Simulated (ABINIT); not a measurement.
# BeSe (F-43m): G0W0 in ABINIT against the bands in the screening

Wanted: the cheapest bands in the screening that holds the gap of BeSe (F-43m).

Program: ABINIT 10.8.3. Level of theory: PBE and many-body steps on it, plane waves. Results are calculated unless marked as measured.

The database entry behind the starting cell differs from later determinations by our own check (about 1.3 % short), so it need not match the best structure at ambient conditions.

**1. Set-up**

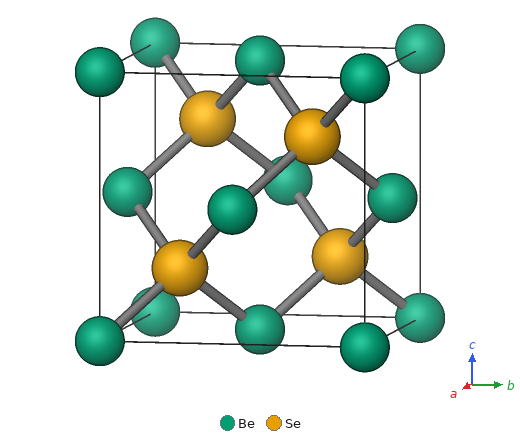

The starting structure, seen slightly off an axis (beryllium teal, selenium orange). This picture shows the conventional cell, with its axes. Bonds to atoms that aren't drawn are left out. Some periodic images of atoms are drawn too.

Structure file:

```cif
data_structure
_symmetry_space_group_name_H-M 'F-43m'
_symmetry_Int_Tables_number 216
_cell_length_a 5.0700
_cell_length_b 5.0700
_cell_length_c 5.0700
_cell_angle_alpha 90.000
_cell_angle_beta 90.000
_cell_angle_gamma 90.000
_cell_volume 130.32
loop_
_atom_site_label
_atom_site_type_symbol
_atom_site_symmetry_multiplicity
_atom_site_Wyckoff_symbol
_atom_site_fract_x
_atom_site_fract_y
_atom_site_fract_z
_atom_site_occupancy
Be1 Be 4 a 0.00000 0.00000 0.00000 1
Se1 Se 4 d 0.25000 0.25000 0.75000 1
```

The cell and positions come from the Crystallography Open Database and are kept as given unless a step says otherwise.

**2. Screening, 4×4×4 mesh, 18 bands, screening to 106.1 eV**

This step: ABINIT 10.8.3; RPA screening on PBE, plane waves, norm-conserving pseudopotentials.

The RPA dielectric matrix is built and inverted for each q.

Input file run.abi:

```
acell 3*1.0 Angstrom
rprim 
  -0.000000000000 2.535000000000 2.535000000000
  2.535000000000 0.000000000000 2.535000000000
  2.535000000000 2.535000000000 -0.000000000000
ntypat 2
znucl 4 34
natom 2
typat 1 2
xred 
  0.000000000000 0.000000000000 0.000000000000
  0.250000000000 0.250000000000 0.250000000000
pp_dirpath "pseudos"
pseudos "Be.upf, Se.upf"
ecut 39
ngkpt 4 4 4
nshiftk 1
shiftk 0 0 0
kptopt 1
chksymbreak 0
istwfk *1
occopt 1
irdwfk 1
optdriver 3
nband 18
ecuteps 3.9
inclvkb 2
awtr 1
symchi 1
indata_prefix "in"
outdata_prefix "out"
tmpdata_prefix "tmp"
```

On the command line:

```bash
$ OMP_NUM_THREADS=1 mpirun -n 4 abinit run.abi > log
```

The program printed:

```text
.Version 10.8.3 of ABINIT. v10.8.2 released Aug 2026.

 Symmetries : space group F-4 3 m (#216); Bravais cF (face-center cubic)
[... echo of the input left out ...]
== DATASET  1 ==================================================================
-   mpi_nproc: 4, omp_nthreads: 1 (-1 if OMP is not activated)

--- !DatasetInfo
iteration_state: {dtset: 1, }
dimensions: {natom: 2, nkpt: 8, mband: 18, nsppol: 1, nspinor: 1, nspden: 1, mpw: 2637, }
cutoff_energies: {ecut:  39.0, pawecutdg:  -1.0, }
electrons: {nelect:   2.00000000E+01, charge:   0.00000000E+00, occopt:   1.00000000E+00, tsmear:   1.00000000E-02, }

 SCREENING: Calculation of the susceptibility and dielectric matrices

 Based on a program developped by R.W. Godby, V. Olevano, G. Onida, and L. Reining.
 Incorporated in ABINIT by V. Olevano, G.-M. Rignanese, and M. Torrent.
.Using double precision arithmetic ; gwpc =  8

[... cell and pseudopotentials left out ...]
--------------------------------------------------------------------------------

 ==== K-mesh for the wavefunctions ====
 Number of points in the irreducible wedge :     8
[... list of points left out ...]
 Together with 24 symmetry operations and time-reversal symmetry
 yields    64 points in the full Brillouin Zone.

 ==== Q-mesh for the screening function ====
 Number of points in the irreducible wedge :     8
[... list of points left out ...]
 Together with 24 symmetry operations and time-reversal symmetry
 yields    64 points in the full Brillouin Zone.

 setmesh: FFT mesh size selected  =    25x   25x   25
          total number of points  =        15625

 vcoul_init : cutoff-mode = AUXILIARY_FUNCTION
 q-points for optical limit:   1
     1)      0.000010    0.000020    0.000030

- screening: taking advantage of time-reversal symmetry
- Maximum band index for partially occupied states nbvw = 10
- Remaining bands to be divided among processors   nbcw = 8
- Number of bands treated by each node ~2

 Number of electrons calculated from density =   20.0000; Expected =   20.0000
 average of density, n =  0.090964
 r_s =    1.3794
 omega_plasma =   29.0931 [eV]

 calculating chi0 at frequencies [eV] :
  1    0.000000E+00    0.000000E+00
  2    0.000000E+00    2.909312E+01

--------------------------------------------------------------------------------
  q-point number  1        q = ( 0.000000, 0.000000, 0.000000) [r.l.u.]
--------------------------------------------------------------------------------
[... chi0 elements left out ...]
 For q-point:  0.000010 0.000020 0.000030
  dielectric constant =   6.8718
  dielectric constant without local fields =   7.8583

  Average fulfillment of the sum rule on Im[epsilon] for q-point    1 :     12.70  [%]
[... wings left out ...]
  q-point number  2        q = ( 0.250000, 0.000000, 0.000000) [r.l.u.]
--------------------------------------------------------------------------------
[... chi0 elements left out ...]
  Average fulfillment of the sum rule on Im[epsilon] for q-point    2 :     34.45  [%]

 [... 6 further q-points ...]
```

It took 4.5 s on 4 MPI ranks of Arm Neoverse N1, shared host; peak memory 0.39 GiB.

Numbers from this step:

* ε∞ with local fields, on this mesh, along the program's q direction: 6.872
* the same without local fields: 7.858
* plasma frequency: 29.09 eV
* plane waves in the screening matrix: 65

Local fields lower ε∞ by 13 %. On a Γ-centred mesh this coarse the value itself is usually too large, while a short band sum pulls it down.

**3. 18 bands**

The self-energy is evaluated for the states that the input lists, and the levels follow from it, in one-shot runs by the linearised quasiparticle equation.

This step: G0W0 on PBE, plane waves, norm-conserving pseudopotentials.

Changes to run.abi since step 2:

```diff
@@ -23,8 +23,17 @@
 irdwfk 1
-optdriver 3
-nband 18
+optdriver 4
+nband 28
+gwcalctyp 0
+ecutsigx 39
+symsigma 1
+nkptgw 2
+kptgw 
+  0.0000000000 0.0000000000 0.0000000000
+  0.5000000000 0.5000000000 0.0000000000
+bdgw 
+  8 14
+  9 12
 ecuteps 3.9
-inclvkb 2
-awtr 1
-symchi 1
+irdscr 1
+ppmodel 1
 indata_prefix "in"
```

The program printed:

```text
.Version 10.8.3 of ABINIT. v10.8.2 released Aug 2026.

 Symmetries : space group F-4 3 m (#216); Bravais cF (face-center cubic)
[... echo of the input left out ...]
== DATASET  1 ==================================================================
-   mpi_nproc: 4, omp_nthreads: 1 (-1 if OMP is not activated)

--- !DatasetInfo
iteration_state: {dtset: 1, }
dimensions: {natom: 2, nkpt: 8, mband: 28, nsppol: 1, nspinor: 1, nspden: 1, mpw: 2637, }
cutoff_energies: {ecut:  39.0, pawecutdg:  -1.0, }
electrons: {nelect:   2.00000000E+01, charge:   0.00000000E+00, occopt:   1.00000000E+00, tsmear:   1.00000000E-02, }

 SIGMA: Calculation of the GW corrections

 Based on a program developped by R.W. Godby, V. Olevano, G. Onida, and L. Reining.
 Incorporated in ABINIT by V. Olevano, G.-M. Rignanese, and M. Torrent.
.Using double precision arithmetic ; gwpc =  8

[... cell and pseudopotentials left out ...]
--------------------------------------------------------------------------------

 ==== K-mesh for the wavefunctions ====
 Number of points in the irreducible wedge :     8
[... list of points left out ...]
 Together with 24 symmetry operations and time-reversal symmetry
 yields    64 points in the full Brillouin Zone.

 ==== Q-mesh for screening function ====
 Number of points in the irreducible wedge :     8
[... list of points left out ...]
 Together with 24 symmetry operations and time-reversal symmetry
 yields    64 points in the full Brillouin Zone.

 vcoul_init : cutoff-mode = AUXILIARY_FUNCTION
 q-points for optical limit:   1
     1)      0.000010    0.000020    0.000030
 setmesh: FFT mesh size selected  =    40x   40x   40
          total number of points  =        64000

 Number of electrons calculated from density =   20.0000; Expected =   20.0000
 average of density, n =  0.090964
 r_s =    1.3794
 omega_plasma =   29.0931 [eV]

 === KS Band Gaps ===
  >>>> For spin  1
   Minimum direct gap =   4.6980 [eV], located at k-point      :   0.0000  0.0000  0.0000
   Fundamental gap    =   2.5364 [eV], Top of valence bands at :   0.0000  0.0000  0.0000
                                       Bottom of conduction at :   0.5000  0.5000  0.0000
 SIGMA fundamental parameters:
 PLASMON POLE MODEL  1
 number of plane-waves for SigmaX                 2637
 number of plane-waves for SigmaC and W             65
 number of plane-waves for wavefunctions          2637
 number of bands                                    28
 number of independent spin polarizations            1
 number of spinorial components                      1
 number of k-points in IBZ                           8
 number of q-points in IBZ                           8
 number of symmetry operations                      24
 number of k-points in BZ                           64
 number of q-points in BZ                           64
 number of frequencies for dSigma/dE                 9
 frequency step for dSigma/dE [eV]                0.25
 number of omega for Sigma on real axis              0
 max omega for Sigma on real axis  [eV]           0.00
 zcut for avoiding poles [eV]                     0.10

 EPSILON^-1 parameters (SCR file):
 dimension of the eps^-1 matrix on file             65
 dimension of the eps^-1 matrix used                65
 number of plane-waves for wavefunctions          2637
 number of bands                                    18
 number of q-points in IBZ                           8
 number of frequencies                               2
 number of real frequencies                          1
 number of imag frequencies                          1

 matrix elements of self-energy operator (all in [eV])

 Perturbative Calculation

--- !SelfEnergy_ee
iteration_state: {dtset: 1, }
kpoint     : [   0.000,    0.000,    0.000, ]
spin       : 1
KS_gap     :    4.698
QP_gap     :    6.583
Delta_QP_KS:    1.885
data: !SigmaeeData |
     Band     E0 <VxcDFT>   SigX SigC(E0)      Z dSigC/dE  Sig(E)    E-E0       E
        8   4.095 -14.348 -18.023   2.435   0.816  -0.225 -15.360  -1.012   3.083
        9   4.095 -14.348 -18.023   2.435   0.816  -0.225 -15.360  -1.012   3.083
       10   4.095 -14.348 -18.023   2.435   0.816  -0.225 -15.360  -1.012   3.083
       11   8.793 -12.390  -7.761  -3.566   0.822  -0.217 -11.517   0.873   9.666
       12   9.119 -10.924  -5.780  -3.481   0.818  -0.222  -9.564   1.360  10.479
       13   9.119 -10.924  -5.780  -3.481   0.818  -0.222  -9.564   1.360  10.479
       14   9.119 -10.924  -5.780  -3.481   0.818  -0.222  -9.564   1.360  10.479

--- !SelfEnergy_ee
iteration_state: {dtset: 1, }
kpoint     : [   0.500,    0.500,    0.000, ]
spin       : 1
KS_gap     :    5.347
QP_gap     :    7.209
Delta_QP_KS:    1.862
data: !SigmaeeData |
     Band     E0 <VxcDFT>   SigX SigC(E0)      Z dSigC/dE  Sig(E)    E-E0       E
        9   1.285 -12.815 -17.053   2.939   0.798  -0.253 -13.852  -1.037   0.247
       10   1.285 -12.815 -17.053   2.939   0.798  -0.253 -13.852  -1.037   0.247
       11   6.631  -9.438  -5.262  -3.185   0.831  -0.203  -8.613   0.825   7.456
       12   8.295 -10.266  -5.601  -3.286   0.826  -0.210  -9.126   1.140   9.434

== END DATASET(S) ==============================================================
================================================================================

 -outvars: echo values of variables after computation  --------
           etotal      0.0000000000E+00
            nband          28
             nkpt           8
          spgroup         216
 [... the other variables as echoed above ...]

 Calculation completed.
```

The job ended after 3.9 s (4 MPI ranks; peak memory 0.51 GiB; 15 s of CPU time).

Numbers from this step:

| Item | Value |
| --- | --- |
| G0W0 gap on the points computed | 4.373 eV |
| starting gap on the mesh | 2.536 eV |
| k of the valence top | 0, 0, 0 |
| k of the conduction bottom | 0.5, 0.5, 0 |
| Z at the valence top | 0.816 |
| Z at the conduction bottom | 0.831 |
| least direct G0W0 gap on the computed points | 6.583 eV |

The gap on the mesh goes from 2.54 eV to 4.37 eV, a correction of +1.84 eV.

**4. Screening, 4×4×4 mesh, 28 bands, screening to 106.1 eV**

This step: RPA screening on PBE, plane waves, norm-conserving pseudopotentials.

Changes to run.abi since step 3:

```diff
@@ -23,17 +23,8 @@
 irdwfk 1
-optdriver 4
+optdriver 3
 nband 28
-gwcalctyp 0
-ecutsigx 39
-symsigma 1
-nkptgw 2
-kptgw 
-  0.0000000000 0.0000000000 0.0000000000
-  0.5000000000 0.5000000000 0.0000000000
-bdgw 
-  8 14
-  9 12
 ecuteps 3.9
-irdscr 1
-ppmodel 1
+inclvkb 2
+awtr 1
+symchi 1
 indata_prefix "in"
```

The program printed:

```text
.Version 10.8.3 of ABINIT. v10.8.2 released Aug 2026.

 Symmetries : space group F-4 3 m (#216); Bravais cF (face-center cubic)
[... echo of the input left out ...]
== DATASET  1 ==================================================================
-   mpi_nproc: 4, omp_nthreads: 1 (-1 if OMP is not activated)

--- !DatasetInfo
iteration_state: {dtset: 1, }
dimensions: {natom: 2, nkpt: 8, mband: 28, nsppol: 1, nspinor: 1, nspden: 1, mpw: 2637, }
cutoff_energies: {ecut:  39.0, pawecutdg:  -1.0, }
electrons: {nelect:   2.00000000E+01, charge:   0.00000000E+00, occopt:   1.00000000E+00, tsmear:   1.00000000E-02, }

 SCREENING: Calculation of the susceptibility and dielectric matrices

 Based on a program developped by R.W. Godby, V. Olevano, G. Onida, and L. Reining.
 Incorporated in ABINIT by V. Olevano, G.-M. Rignanese, and M. Torrent.
.Using double precision arithmetic ; gwpc =  8

[... cell and pseudopotentials left out ...]
--------------------------------------------------------------------------------

 ==== K-mesh for the wavefunctions ====
 Number of points in the irreducible wedge :     8
[... list of points left out ...]
 Together with 24 symmetry operations and time-reversal symmetry
 yields    64 points in the full Brillouin Zone.

 ==== Q-mesh for the screening function ====
 Number of points in the irreducible wedge :     8
[... list of points left out ...]
 Together with 24 symmetry operations and time-reversal symmetry
 yields    64 points in the full Brillouin Zone.

 setmesh: FFT mesh size selected  =    25x   25x   25
          total number of points  =        15625

 vcoul_init : cutoff-mode = AUXILIARY_FUNCTION
 q-points for optical limit:   1
     1)      0.000010    0.000020    0.000030

- screening: taking advantage of time-reversal symmetry
- Maximum band index for partially occupied states nbvw = 10
- Remaining bands to be divided among processors   nbcw = 18
- Number of bands treated by each node ~4

 Number of electrons calculated from density =   20.0000; Expected =   20.0000
 average of density, n =  0.090964
 r_s =    1.3794
 omega_plasma =   29.0931 [eV]

 calculating chi0 at frequencies [eV] :
  1    0.000000E+00    0.000000E+00
  2    0.000000E+00    2.909312E+01

--------------------------------------------------------------------------------
  q-point number  1        q = ( 0.000000, 0.000000, 0.000000) [r.l.u.]
--------------------------------------------------------------------------------
[... chi0 elements left out ...]
 For q-point:  0.000010 0.000020 0.000030
  dielectric constant =   6.9100
  dielectric constant without local fields =   7.8941

  Average fulfillment of the sum rule on Im[epsilon] for q-point    1 :     27.82  [%]
[... wings left out ...]
  q-point number  2        q = ( 0.250000, 0.000000, 0.000000) [r.l.u.]
--------------------------------------------------------------------------------
[... chi0 elements left out ...]
  Average fulfillment of the sum rule on Im[epsilon] for q-point    2 :     43.40  [%]

 [... 6 further q-points ...]
```

Elapsed: 6.8 s, on 4 MPI ranks; peak memory 0.41 GiB.

This step gave:

* ε∞ with local fields, on this mesh, along the program's q direction: 6.91
* the same without local fields: 7.894
* plasma frequency: 29.09 eV
* plane waves in the screening matrix: 65

**5. 28 bands**

This step: G0W0 on PBE, plane waves, norm-conserving pseudopotentials.

Changes to run.abi since step 4:

```diff
@@ -23,8 +23,17 @@
 irdwfk 1
-optdriver 3
+optdriver 4
 nband 28
+gwcalctyp 0
+ecutsigx 39
+symsigma 1
+nkptgw 2
+kptgw 
+  0.0000000000 0.0000000000 0.0000000000
+  0.5000000000 0.5000000000 0.0000000000
+bdgw 
+  8 14
+  9 12
 ecuteps 3.9
-inclvkb 2
-awtr 1
-symchi 1
+irdscr 1
+ppmodel 1
 indata_prefix "in"
```

The program printed:

```text
.Version 10.8.3 of ABINIT. v10.8.2 released Aug 2026.

 Symmetries : space group F-4 3 m (#216); Bravais cF (face-center cubic)
[... echo of the input left out ...]
== DATASET  1 ==================================================================
-   mpi_nproc: 4, omp_nthreads: 1 (-1 if OMP is not activated)

--- !DatasetInfo
iteration_state: {dtset: 1, }
dimensions: {natom: 2, nkpt: 8, mband: 28, nsppol: 1, nspinor: 1, nspden: 1, mpw: 2637, }
cutoff_energies: {ecut:  39.0, pawecutdg:  -1.0, }
electrons: {nelect:   2.00000000E+01, charge:   0.00000000E+00, occopt:   1.00000000E+00, tsmear:   1.00000000E-02, }

 SIGMA: Calculation of the GW corrections

 Based on a program developped by R.W. Godby, V. Olevano, G. Onida, and L. Reining.
 Incorporated in ABINIT by V. Olevano, G.-M. Rignanese, and M. Torrent.
.Using double precision arithmetic ; gwpc =  8

[... cell and pseudopotentials left out ...]
--------------------------------------------------------------------------------

 ==== K-mesh for the wavefunctions ====
 Number of points in the irreducible wedge :     8
[... list of points left out ...]
 Together with 24 symmetry operations and time-reversal symmetry
 yields    64 points in the full Brillouin Zone.

 ==== Q-mesh for screening function ====
 Number of points in the irreducible wedge :     8
[... list of points left out ...]
 Together with 24 symmetry operations and time-reversal symmetry
 yields    64 points in the full Brillouin Zone.

 vcoul_init : cutoff-mode = AUXILIARY_FUNCTION
 q-points for optical limit:   1
     1)      0.000010    0.000020    0.000030
 setmesh: FFT mesh size selected  =    40x   40x   40
          total number of points  =        64000

 Number of electrons calculated from density =   20.0000; Expected =   20.0000
[...]
number of omega for Sigma on real axis              0
 max omega for Sigma on real axis  [eV]           0.00
 zcut for avoiding poles [eV]                     0.10

 EPSILON^-1 parameters (SCR file):
 dimension of the eps^-1 matrix on file             65
 dimension of the eps^-1 matrix used                65
 number of plane-waves for wavefunctions          2637
 number of bands                                    28
 number of q-points in IBZ                           8
 number of frequencies                               2
 number of real frequencies                          1
 number of imag frequencies                          1

 matrix elements of self-energy operator (all in [eV])

 Perturbative Calculation

--- !SelfEnergy_ee
iteration_state: {dtset: 1, }
kpoint     : [   0.000,    0.000,    0.000, ]
spin       : 1
KS_gap     :    4.698
QP_gap     :    6.429
Delta_QP_KS:    1.731
data: !SigmaeeData |
     Band     E0 <VxcDFT>   SigX SigC(E0)      Z dSigC/dE  Sig(E)    E-E0       E
        8   4.095 -14.348 -18.023   2.443   0.815  -0.227 -15.352  -1.005   3.090
        9   4.095 -14.348 -18.023   2.443   0.815  -0.227 -15.352  -1.005   3.090
       10   4.095 -14.348 -18.023   2.443   0.815  -0.227 -15.352  -1.005   3.090
[...]
--- !SelfEnergy_ee
iteration_state: {dtset: 1, }
kpoint     : [   0.500,    0.500,    0.000, ]
spin       : 1
KS_gap     :    5.347
QP_gap     :    7.085
Delta_QP_KS:    1.739
data: !SigmaeeData |
     Band     E0 <VxcDFT>   SigX SigC(E0)      Z dSigC/dE  Sig(E)    E-E0       E
[...]
11   6.631  -9.438  -5.262  -3.366   0.831  -0.203  -8.765   0.673   7.305
       12   8.295 -10.266  -5.601  -3.467   0.826  -0.210  -9.276   0.990   9.285

== END DATASET(S) ==============================================================
================================================================================

 -outvars: echo values of variables after computation  --------
           etotal      0.0000000000E+00
            nband          28
             nkpt           8
          spgroup         216
 [... the other variables as echoed above ...]

 Calculation completed.
```

Elapsed: 3.9 s, on 4 MPI ranks; peak memory 0.51 GiB; 15 s of CPU time.

This step gave:

| Item | Value |
| --- | --- |
| G0W0 gap on the points computed | 4.215 eV |
| starting gap on the mesh | 2.536 eV |
| k of the valence top | 0, 0, 0 |
| k of the conduction bottom | 0.5, 0.5, 0 |
| Z at the valence top | 0.815 |
| Z at the conduction bottom | 0.831 |
| least direct G0W0 gap on the computed points | 6.429 eV |

Against the run before, the gap moves by −0.158 eV.

[end of part 1 of 2]

[Paths, hosts, dates, memory and timing lines, banners, echoed tables and standing remarks are left out of the program output.]

[Logs are printed without paths, hosts, clocks, repeated set-up lines and the standing remarks that a program may print on its own settings, such as how far it seeks lower states.]

[Runs of the session that timed out or met a known fault of the program may be left out.]

[Hosts, paths, dates, database ids (printed as entryN), source tags and the programs' standing remarks are cut or masked in the printed files.]

[G0W0 gaps are taken among the corrected bands and points alone; a level outside them can change the order at an edge.]

[Where the unnamed code stands beside ABINIT at settings called matched, ABINIT's density can come from a denser mesh and the files from another edition; pairs whose starting gaps differed by over 0.03 eV were left out, so agreement reads better than it is.]
